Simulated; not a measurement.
**The interstitial Mg_i (void) in SnO2 (P4_2/mnm) at charge +2**

Aim: the structure, spin and electronic states of Mg_i (void) in SnO2 (P4_2/mnm) with charge +2. The model is a cell of 72 host atoms with 1 Mg put in.

Calculated with an electronic-structure code; plane-wave PAW DFT, r2SCAN; relaxation and single points of a defect supercell at fixed charge in a uniform background.

### 1. Starting point

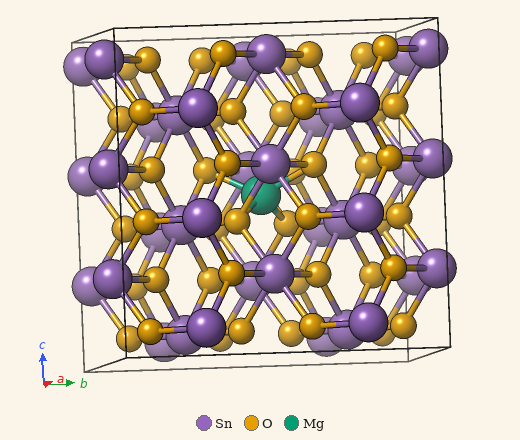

Start, viewed slightly off an axis; tin purple, oxygen orange, magnesium teal. Some periodic images of atoms are drawn too.

The cell holds 73 atoms: 24 Sn, 48 O and 1 Mg. Its edges and angles: a = 9.516 Å, b = 9.516 Å, c = 9.602 Å, α = 90.0°, β = 90.0°, γ = 90.0°. It derives from SnO2 (space group P4_2/mnm). Nearest the centre at fractional (0.000, 0.250, 0.750): Mg73 at 0.00 Å, O17 at 1.90 Å, O15 at 1.90 Å, O54 at 1.90 Å, O52 at 1.90 Å, Sn32 at 2.51 Å, Sn14 at 2.51 Å, Sn49 at 2.51 Å. The cell carries charge +2.

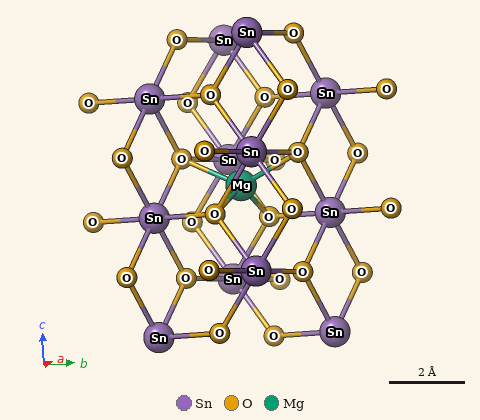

The atoms within 5 Å of the centre.

Coordinates:

```xyz
73
Lattice="9.5155 0.0000 0.0000 0.0000 9.5155 0.0000 0.0000 0.0000 9.6020" Properties=species:S:1:pos:R:3 pbc="T T T"
Sn    2.3789    2.3789    1.6003
Sn    0.0000    0.0000    0.0000
O     0.9233    3.8345    1.6003
O     3.8345    0.9233    1.6003
O     1.4556    1.4556    0.0000
O     3.3022    3.3022    0.0000
Sn    2.3789    2.3789    4.8010
Sn    0.0000    0.0000    3.2007
O     0.9233    3.8345    4.8010
O     3.8345    0.9233    4.8010
O     1.4556    1.4556    3.2007
O     3.3022    3.3022    3.2007
Sn    2.3789    2.3789    8.0017
Sn    0.0000    0.0000    6.4014
O     0.9233    3.8345    8.0017
O     3.8345    0.9233    8.0017
O     1.4556    1.4556    6.4014
O     3.3022    3.3022    6.4014
Sn    2.3789    7.1366    1.6003
Sn    0.0000    4.7578    0.0000
O     0.9233    8.5922    1.6003
O     3.8345    5.6810    1.6003
O     1.4556    6.2134    0.0000
O     3.3022    8.0599    0.0000
Sn    2.3789    7.1366    4.8010
Sn    0.0000    4.7578    3.2007
O     0.9233    8.5922    4.8010
O     3.8345    5.6810    4.8010
O     1.4556    6.2134    3.2007
O     3.3022    8.0599    3.2007
Sn    2.3789    7.1366    8.0017
Sn    0.0000    4.7578    6.4014
O     0.9233    8.5922    8.0017
O     3.8345    5.6810    8.0017
O     1.4556    6.2134    6.4014
O     3.3022    8.0599    6.4014
Sn    7.1366    2.3789    1.6003
Sn    4.7578    0.0000    0.0000
O     5.6810    3.8345    1.6003
O     8.5922    0.9233    1.6003
O     6.2134    1.4556    0.0000
O     8.0599    3.3022    0.0000
Sn    7.1366    2.3789    4.8010
Sn    4.7578    0.0000    3.2007
O     5.6810    3.8345    4.8010
O     8.5922    0.9233    4.8010
O     6.2134    1.4556    3.2007
O     8.0599    3.3022    3.2007
Sn    7.1366    2.3789    8.0017
Sn    4.7578    0.0000    6.4014
O     5.6810    3.8345    8.0017
O     8.5922    0.9233    8.0017
O     6.2134    1.4556    6.4014
O     8.0599    3.3022    6.4014
Sn    7.1366    7.1366    1.6003
Sn    4.7578    4.7578    0.0000
O     5.6810    8.5922    1.6003
O     8.5922    5.6810    1.6003
O     6.2134    6.2134    0.0000
O     8.0599    8.0599    0.0000
Sn    7.1366    7.1366    4.8010
Sn    4.7578    4.7578    3.2007
O     5.6810    8.5922    4.8010
O     8.5922    5.6810    4.8010
O     6.2134    6.2134    3.2007
O     8.0599    8.0599    3.2007
Sn    7.1366    7.1366    8.0017
Sn    4.7578    4.7578    6.4014
O     5.6810    8.5922    8.0017
O     8.5922    5.6810    8.0017
O     6.2134    6.2134    6.4014
O     8.0599    8.0599    6.4014
Mg    0.0000    2.3789    7.2015
```

Known beforehand: the electronic dielectric constant, (4.60, 4.60, 4.91), and the static one, (13.48, 13.48, 10.42), from a response run on this crystal (DFPT, PBEsol) at that run's own cell.

The cell's shortest repeat is 9.5 Å.

### 2. Geometry, r2SCAN

Random displacements of about 0.05 Å break the site symmetry at the start, so that the relaxation can reach a distorted minimum if there is one. Forces are taken at one point at (¼, ¼, ¼). The cell holds 2 electrons fewer than the neutral one, with a uniform background that keeps it neutral on the whole.

qp2.relax/input.yaml reads:

```yaml
crystal:
  lattice:
    - [4.75775154, 0.0, 0.0]
    - [0.0, 4.75775154, 0.0]
    - [0.0, 0.0, 3.20068146]
  atoms:
    - { symbol: Sn, position: [0.5, 0.5, 0.5] }
    - { symbol: Sn, position: [0.0, 0.0, 0.0] }
    - { symbol: O, position: [0.19405723, 0.80594277, 0.5] }
    - { symbol: O, position: [0.80594277, 0.19405723, 0.5] }
    - { symbol: O, position: [0.30594277, 0.30594277, 0.0] }
    - { symbol: O, position: [0.69405723, 0.69405723, 0.0] }
  supercell: [2, 2, 3]
  defects: [{ interstitial: { symbol: Mg, position: [0.0, 0.25, 0.75] } }]
total_charge: 2
basis:
  ecutwfc: 500
  xc_grid: 2
hamiltonian:
  xc: r2scan
  pseudopotentials: { kind: paw, paw: { folder: soft_1 } }
kpoints:
  mp_grid: { grid: [1, 1, 1], shift: [0.25, 0.25, 0.25] }
scf:
  occupations: { method: fixed }
  max_iter: 60
output:
  forces: true
  charged_corrections: { epsilon: [4.6, 4.6, 4.91], static_epsilon: [13.48, 13.48, 10.42] }
relax:
  f_tol: 0.02
  max_steps: 80
  random_displacement: { amplitude: 0.05, seed: 1596 }
checkpoint:
  write: "../qp2.relax.run"
  compress: false
  write_wavefunctions: true
  write_every: 100000
```

Command:

```bash
$ dft run input.yaml --threads 4 --pin off --max-ram 15073MiB --backend cpu --events-out ev --progress --plain --runs-dir out
```

Numbers of over 12 decimals in the logs are rounded to 6 here.

Output:

```text
[... repeated set-up lines and file paths are left out, and long positions are rounded to six places ...]
Engine: dft, aarch64-unknown-linux-gnu
Pseudopotentials: kind: paw
Pseudopotential: Sn, paw, valence charge 14, recommended cutoff 500 eV (meta_gga), soft_1/Sn.paw
Pseudopotential: O, paw, valence charge 6, recommended cutoff 500 eV (meta_gga), soft_1/O.paw
Pseudopotential: Mg, paw, valence charge 10, recommended cutoff 500 eV (meta_gga), soft_1/Mg.paw
Functional definition: r2SCAN
  parameter k0 = 0.174
  parameter k1 = 0.065
  parameter a1 = 4.9479
  exchange = r2scan_x(k0 = k0, k1 = k1, a1 = a1)
  correlation = r2scan_c
Crystal: 73 atoms, lattice volume = 869.415 Å³
Basis set: ecut = 500 eV, 22119 PW (Γ), exchange–correlation on 144×144×144 points (8 copies of the dense FFT grid, shifted against one another)
Bands: 389, of which v1, the nominal top of the filled ones, is band 316 counted from 1 (315 counted from 0)
Symmetry: 1 space group operations
k-points: 1
Non-local potential: Sn, projectors of the file, l = 0: 2, l = 1: 2, l = 2: 2, l = 3: 1
Non-local potential: O, projectors of the file, l = 0: 2, l = 1: 2, l = 2: 1
Non-local potential: Mg, projectors of the file, l = 0: 3, l = 1: 2, l = 2: 1
PAW form: soft (Blöchl's): semilocal exchange-correlation on the pseudo side does not see the compensation charge
PAW frozen core: Sn, regenerated for the run's functional (the file was generated under x = pbe(κ = 0.804, μ = 0.219515), c = pbe(β = 0.066725))
PAW frozen core: O, regenerated for the run's functional (the file was generated under x = pbe(κ = 0.804, μ = 0.219515), c = pbe(β = 0.066725))
PAW frozen core: Mg, regenerated for the run's functional (the file was generated under x = pbe(κ = 0.804, μ = 0.219515), c = pbe(β = 0.066725))
PAW one-centre angular grid: Sn, 590 points (default); XC on 160 Gauss nodes
PAW one-centre angular grid: O, 302 points (default); XC on 160 Gauss nodes
PAW one-centre angular grid: Mg, 302 points (default); XC on 224 Gauss nodes
Initial density: superposition of atomic densities (chi_scale 0.1, normalization cell, long waves kept (reshape's long-wave potential 0.43 eV rms))
Initial wavefunctions: pseudopotential atomic-orbital guess
Functional: x = r2scan, c = r2scan; τ floored in thin density (d = 2e-4 eV/Å³)
SCF iter   1: F=—  HF=-174181.318634 eV  |F-HF|=—  |Δ(HF+E_count)|=         —  Δρ=8.80e-2  dr2=5.43e1  dr2_τ=6.24e0  ethr=3.10e-3  ⟨swp⟩=4.0  Hψ=1293  notcnv=0  defer=69
preconditioner: auto → Resta (q_TF=auto, 2.587 Å⁻¹)  ε∞=3.2  [insulator: Δε(μ)=2.407 eV  Ē_g=21.094 eV  n_scr=250 (ndim 8)  ℏωp=31.5 eV  f_vac=0.000  ε∞_Penn≈3.2]
SCF iter   2: F=—  HF=-174174.313347 eV  |F-HF|=—  |Δ(HF+E_count)|=    7.01e0  Δρ=4.24e-2  dr2=9.22e0  dr2_τ=8.16e-1  ethr=3.10e-3  ⟨swp⟩=2.0  Hψ=742  notcnv=0  defer=69
SCF iter   3: F=—  HF=-174175.590232 eV  |F-HF|=—  |Δ(HF+E_count)|=    1.28e0  Δρ=1.37e-2  dr2=1.39e0  dr2_τ=1.07e-1  ethr=1.46e-3  ⟨swp⟩=3.0  Hψ=641  notcnv=0  defer=70
SCF iter   4: F=—  HF=-174175.647549 eV  |F-HF|=—  |Δ(HF+E_count)|=   5.73e-2  Δρ=3.27e-3  dr2=5.08e-2  dr2_τ=8.09e-3  ethr=2.20e-4  ⟨swp⟩=3.0  Hψ=740  notcnv=0  defer=71
SCF iter   5: F=—  HF=-174175.665425 eV  |F-HF|=—  |Δ(HF+E_count)|=   1.79e-2  Δρ=1.04e-3  dr2=6.27e-3  dr2_τ=9.18e-4  ethr=8.04e-6  ⟨swp⟩=3.0  Hψ=491  notcnv=0  defer=71
SCF iter   6: F=—  HF=-174175.667267 eV  |F-HF|=—  |Δ(HF+E_count)|=   1.84e-3  Δρ=4.12e-4  dr2=9.83e-4  dr2_τ=1.19e-4  ethr=9.92e-7  ⟨swp⟩=2.0  Hψ=634  notcnv=0  defer=71
SCF iter   7: F=—  HF=-174175.667439 eV  |F-HF|=—  |Δ(HF+E_count)|=   1.73e-4  Δρ=1.13e-4  dr2=8.33e-5  dr2_τ=9.19e-6  ethr=1.56e-7  ⟨swp⟩=2.0  Hψ=487  notcnv=0  defer=71
SCF iter   8: F=-174175.667442 eV  HF=-174175.667445 eV  |F-HF|=3.36e-6  |Δ(HF+E_count)|=   5.81e-6  Δρ=3.67e-5  dr2=8.98e-6  dr2_τ=1.38e-6  ethr=1.58e-9  ⟨swp⟩=5.0  Hψ=1400  notcnv=0
SCF 1 converged in 8 iterations: F = -174175.667442 eV  dr2 = 8.98e-6
  greatest PAW one-centre occupation: 1.000 electrons in one spin orbital (limit 2), on the Mg atom at site 72 (counted from 0), in its partial waves of l = 0
relax step   1: F+E_penalty+E_count = -174175.66744168 eV  Δ(F+E_penalty+E_count) = +0.000e0 eV  max|allowed force component| = 7.496e0 eV/Å  Δτ_max = 0.0000 Å  (8 SCF iters, dr2 threshold 1.00e-5 eV, accepted)
[... the SCF cycles and remarks between the steps are left out from here to the last step ...]
relax step   2: F+E_penalty+E_count = -174180.17278780 eV  Δ(F+E_penalty+E_count) = -4.505e0 eV  max|allowed force component| = 1.346e0 eV/Å  Δτ_max = 0.1949 Å  (7 SCF iters, dr2 threshold 1.00e-4 eV, accepted)
relax step   3: F+E_penalty+E_count = -174180.65805404 eV  Δ(F+E_penalty+E_count) = -4.853e-1 eV  max|allowed force component| = 3.779e-1 eV/Å  Δτ_max = 0.2000 Å  (6 SCF iters, dr2 threshold 1.00e-4 eV, accepted)
relax step   4: F+E_penalty+E_count = -174180.85037837 eV  Δ(F+E_penalty+E_count) = -1.923e-1 eV  max|allowed force component| = 6.009e-1 eV/Å  Δτ_max = 0.2000 Å  (7 SCF iters, dr2 threshold 8.93e-6 eV, accepted)
relax step   5: F+E_penalty+E_count = -174180.97425937 eV  Δ(F+E_penalty+E_count) = -1.239e-1 eV  max|allowed force component| = 4.270e-1 eV/Å  Δτ_max = 0.2000 Å  (6 SCF iters, dr2 threshold 2.85e-5 eV, accepted)
relax step   6: F+E_penalty+E_count = -174181.04105380 eV  Δ(F+E_penalty+E_count) = -6.679e-2 eV  max|allowed force component| = 2.531e-2 eV/Å  Δτ_max = 0.1818 Å  (6 SCF iters, dr2 threshold 9.20e-5 eV, accepted)
relax step   7: F+E_penalty+E_count = -174181.04106248 eV  Δ(F+E_penalty+E_count) = -8.672e-6 eV  max|allowed force component| = 2.275e-2 eV/Å  Δτ_max = 0.0000 Å  (5 SCF iters, accepted)
SCF iter   1: F=—  HF=-174181.039809 eV  |F-HF|=—  |Δ(HF+E_count)|=         —  Δρ=4.37e-4  dr2=8.46e-4  dr2_τ=3.80e-3  ethr=1.51e-6  ⟨swp⟩=4.0  Hψ=869  notcnv=0  defer=71
SCF iter   2: F=—  HF=-174181.040203 eV  |F-HF|=—  |Δ(HF+E_count)|=   3.94e-4  Δρ=2.17e-4  dr2=2.00e-4  dr2_τ=1.66e-5  ethr=1.34e-7  ⟨swp⟩=2.0  Hψ=732  notcnv=0  defer=71
SCF iter   3: F=—  HF=-174181.040265 eV  |F-HF|=—  |Δ(HF+E_count)|=   6.19e-5  Δρ=6.59e-5  dr2=2.83e-5  dr2_τ=3.85e-6  ethr=3.17e-8  ⟨swp⟩=2.0  Hψ=622  notcnv=0  defer=69
SCF iter   4: F=—  HF=-174181.041367 eV  |F-HF|=—  |Δ(HF+E_count)|=   1.10e-3  Δρ=2.75e-5  dr2=4.47e-6  dr2_τ=6.61e-7  ethr=4.49e-9  ⟨swp⟩=2.0  Hψ=636  notcnv=0  defer=69
SCF iter   5: F=—  HF=-174181.041367 eV  |F-HF|=—  |Δ(HF+E_count)|=   1.90e-7  Δρ=5.96e-6  dr2=2.28e-7  dr2_τ=1.88e-8  ethr=7.07e-10  ⟨swp⟩=2.0  Hψ=636  notcnv=0  defer=69
SCF iter   6: F=-174181.041367 eV  HF=-174181.041368 eV  |F-HF|=1.50e-8  |Δ(HF+E_count)|=   1.01e-7  Δρ=2.54e-6  dr2=4.27e-8  dr2_τ=5.12e-9  ethr=1.58e-11  ⟨swp⟩=4.0  Hψ=1337  notcnv=0
SCF 8 converged in 6 iterations: F = -174181.041367 eV  dr2 = 4.27e-8
relax step   8: F+E_penalty+E_count = -174181.04136750 eV  Δ(F+E_penalty+E_count) = -3.050e-4 eV  max|allowed force component| = 3.238e-3 eV/Å  Δτ_max = 0.0096 Å  (6 SCF iters, accepted)
NSCF: frozen V_eff on 1 k-points
the band table was solved once a step of the walk had ended and its energy, with any forces and stress, was formed, with the checks that follow a solve (1665 applications of the Hamiltonian). They found nothing against the state; [...]
iter 1 solved again at ethr=6.78e-12 eV; its pass at ethr=3.10e-3 eV (dr2=4.28e-8 eV) is discarded
SCF iter   1: F=—  HF=-174181.041368 eV  |F-HF|=—  |Δ(HF+E_count)|=         —  Δρ=2.54e-6  dr2=4.26e-8  dr2_τ=5.11e-9  ethr=6.78e-12  ⟨swp⟩=1.0  Hψ=1082  notcnv=0
SCF iter   2: F=-174181.041368 eV  HF=-174181.041368 eV  |F-HF|=3.38e-9  |Δ(HF+E_count)|=  2.62e-10  Δρ=9.33e-7  dr2=6.16e-9  dr2_τ=1.11e-9  ethr=6.75e-12  ⟨swp⟩=4.0  Hψ=1098  notcnv=0
SCF 9 converged in 2 iterations: F = -174181.041368 eV  dr2 = 6.16e-9
NSCF: frozen V_eff on 1 k-points
the band table was solved once a step of the walk had ended and its energy, with any forces and stress, was formed, with the checks that follow a solve (1225 applications of the Hamiltonian). They found nothing against the state; [...]
SCF converged after 2 iterations
Free energy (F): -174181.041368 eV
Harris-Foulkes:  -174181.041368 eV  (|F-HF|=3.38e-9)
Internal energy: -174181.041368 eV  (E = F + TS)
E sigma→0 (E₀):  -174181.041368 eV
Fermi energy:    8.952027 eV
--- Per-component energies (eV) ---
  E_band       = -2134.116978
  E_kinetic    = 12309.795000
  E_local      = -39517.226229  (includes V_loc(G=0)·N_el)
  E_nonlocal   = 6164.636655
  E_hartree    = 17902.601215
  E_xc         = -6165.777531
  E_vxc        = -6926.037034  (∫ρ·V_xc dr)
  E_paw        = -113823.842992  (= ΣΔE_a)
  E_vpaw       = -10404.371560  (= ΣTr[D̂ρ^β])
  E_aug_tail   = 0.015044  (compensation charges beyond the density's cutoff)
  E_vtau       = 433.868315  (kinetic-family band-sum trace: ∫τ·v_τ [+ j·A + Jᵃ·Aᵃ] dr)
  E_ewald      = -51067.330856
  E_core_change = 16.088327  (= ΣΔE_core)
  E_smearing   = -0.000000  (= −TS)
  E_closure    = 0.000000  (closes the sum)
  E_deformation_potential = 35.875217  (in the stress; not in F)
  Σ components = -174181.041368   (vs F -174181.041368, Δ=0.00e0)
--- Forces (eV/Å), atoms counted from 1 ---
  atom   1  Sn    -0.00006816    -0.00004368     0.00005166
  atom   2  Sn    -0.00024953    -0.00066816    -0.00043614
  [... 10 atoms left out ...]
  atom  13  Sn    -0.00105941    -0.00027055    -0.00055726
  atom  14  Sn    -0.00025098     0.00072170    -0.00021094
  atom  15  O      0.00235636     0.00323831     0.00091983
  [... 1 atom left out ...]
  atom  17  O     -0.00014345     0.00047139     0.00090499
  [... 14 atoms left out ...]
  atom  32  Sn     0.00026611    -0.00110024    -0.00011515
  [... 9 atoms left out ...]
  atom  42  O      0.00109511    -0.00029530    -0.00015384
  [... 6 atoms left out ...]
  atom  49  Sn     0.00073171     0.00001001    -0.00002964
  [... 2 atoms left out ...]
  atom  52  O     -0.00209582    -0.00272882     0.00047567
  [... 1 atom left out ...]
  atom  54  O      0.00079273    -0.00082597     0.00120455
  [... 18 atoms left out ...]
  atom  73  Mg     0.00032287    -0.00014963     0.00106113
  max |Σ_I F_I| component: 7.58e-4 eV/Å
--- Charged-cell corrections in eV (Makov–Payne, q = +2.000 e, ε = [13.480, 13.480, 10.420]) ---
  F (periodic)     = -174181.041368  (uncorrected; the corrections below are reported, never added to it)
  E_corr1          = +0.687518  (monopole, q²α_M/2ε̄L, of the cell on which ε is isotropic)
  F Makov-Payne    = -174180.353850  (F + E_corr1; no measured alignment; for a localised charge, not one spread in a band: unchecked)
  no potential alignment in this run, which stands beside a crystal: run the host's input off dft write-host-input, and read the two finished runs by dft place-levels (neither reads a slab, a wire or a sheet, whose cell leaves a vacuum)
--- Band table (eV) ---
  k-point 0: bands = ["-66.4472", "-31.6423", "-31.5535", "-31.5463", [... 381 left out ...] "21.0671", "21.0893", "21.1666", "21.1727"]
--- Relaxed structure (8 steps of the walk, 8 accepted, 0 SCFs on fresh bases) ---
  F+E_penalty+E_count = -174181.04136750 eV   max|allowed force component| = 3.238e-3 eV/Å
  atoms:
    - { symbol: Sn, position: [0.245585, 0.249649, 0.166090] }
    - { symbol: Sn, position: [0.001017, -0.010923, 0.002347] }
    [... 10 atoms left out ...]
    - { symbol: Sn, position: [0.280097, 0.257820, 0.833182] }
    - { symbol: Sn, position: [0.001009, -0.010976, 0.663977] }
    - { symbol: O, position: [0.110462, 0.416154, 0.833155] }
    [... 1 atom left out ...]
    - { symbol: O, position: [0.140869, 0.165701, 0.682213] }
    [... 14 atoms left out ...]
    - { symbol: Sn, position: [-0.000751, 0.510528, 0.663990] }
    [... 9 atoms left out ...]
    - { symbol: O, position: [0.859403, 0.333841, -0.015894] }
    [... 6 atoms left out ...]
    - { symbol: Sn, position: [0.720176, 0.241740, 0.833168] }
    [... 2 atoms left out ...]
    - { symbol: O, position: [0.889808, 0.083399, 0.833151] }
    [... 1 atom left out ...]
    - { symbol: O, position: [0.859358, 0.333868, 0.682134] }
    [... 18 atoms left out ...]
    - { symbol: Mg, position: [0.000133, 0.249779, 0.833095] }
```

It took 4.4 min on 4 threads of Arm Neoverse V1, shared host; peak memory 2.8 GiB.

Step by step:

```
step  energy less that of the first step (eV)  largest force component (eV/Å)
   1                                   0.0000                          7.4959
   2                                  -4.5053                          1.3459
   3                                  -4.9906                          0.3779
   4                                  -5.1829                          0.6009
   5                                  -5.3068                          0.4270
   6                                  -5.3736                          0.0253
   7                                  -5.3736                          0.0227
   8                                  -5.3739                          0.0032
```

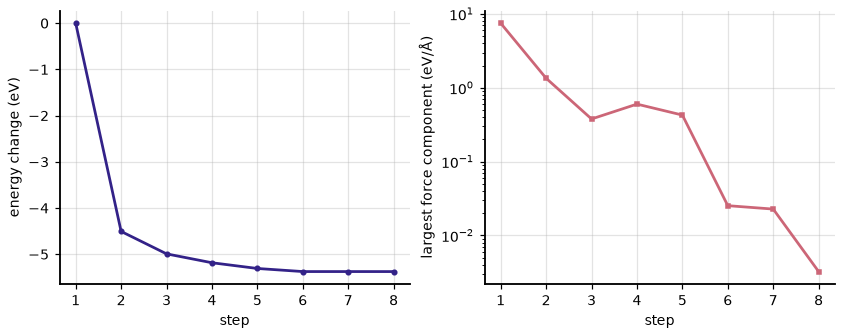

Energy and largest force along the relaxation.

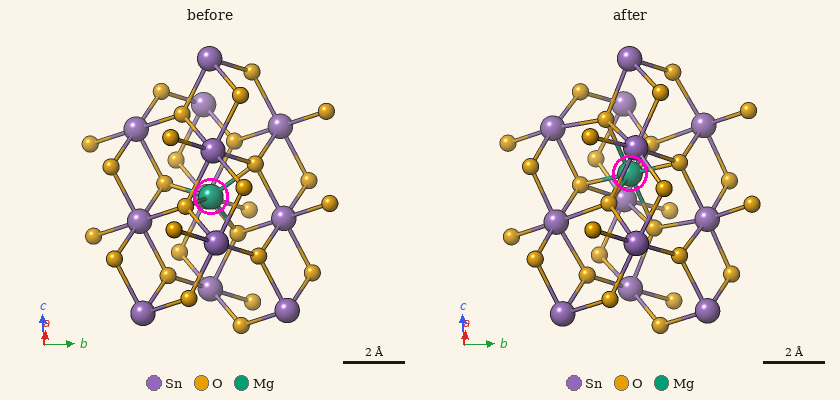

Before and after: the atoms that start within 5 Å of the centre. Mg73, which moves most, is ringed if it is among them.

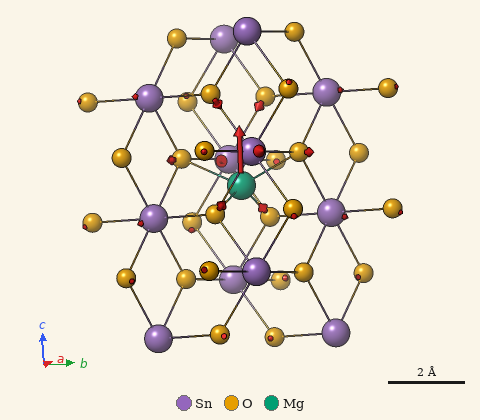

Displacements in the relaxation from the typed sites near the centre, exaggerated, the mean shift taken out; the longest in the cell stands for 0.79 Å.

The atoms that moved most (Å, from the sites as typed, ahead of the random displacement, the mean shift of all atoms taken out):

```
atom      dx      dy      dz  length
Mg73   0.000   0.000   0.788   0.788
Sn49  -0.285  -0.077  -0.011   0.295
Sn13   0.285   0.077  -0.011   0.295
 O42   0.116  -0.123  -0.162   0.235
  O5  -0.116   0.123  -0.161   0.234
 O17  -0.116   0.123   0.140   0.220
 O54   0.116  -0.123   0.139   0.219
 O52  -0.127  -0.128  -0.011   0.180
```

The largest force component ends at 0.0032 eV/Å, within the tolerance of 0.02 eV/Å. The energy fell by 5.37 eV, counted from the randomly displaced start.

Neighbours of Mg73 at the end:

```
atom  distance (Å)
 O15         1.900
 O52         1.900
 O17         2.129
 O42         2.130
 O54         2.130
  O5         2.131
Sn49         2.665
Sn13         2.665
```

(Continued in part 2 of 2.)

[Logs are printed without paths, hosts, clocks, repeated set-up lines and the standing remarks that a program may print on its own settings, such as how far it seeks lower states.]

[Hosts, paths, dates, database ids (printed as entryN), source tags and the programs' standing remarks are cut or masked in the printed files.]

[A defect's name tells the site on which it was built; relaxed atoms can leave that site.]

[For some hosts the program warned that the k-mesh of the response run may be too coarse for force constants and the static dielectric constant; such warnings are not shown here.]
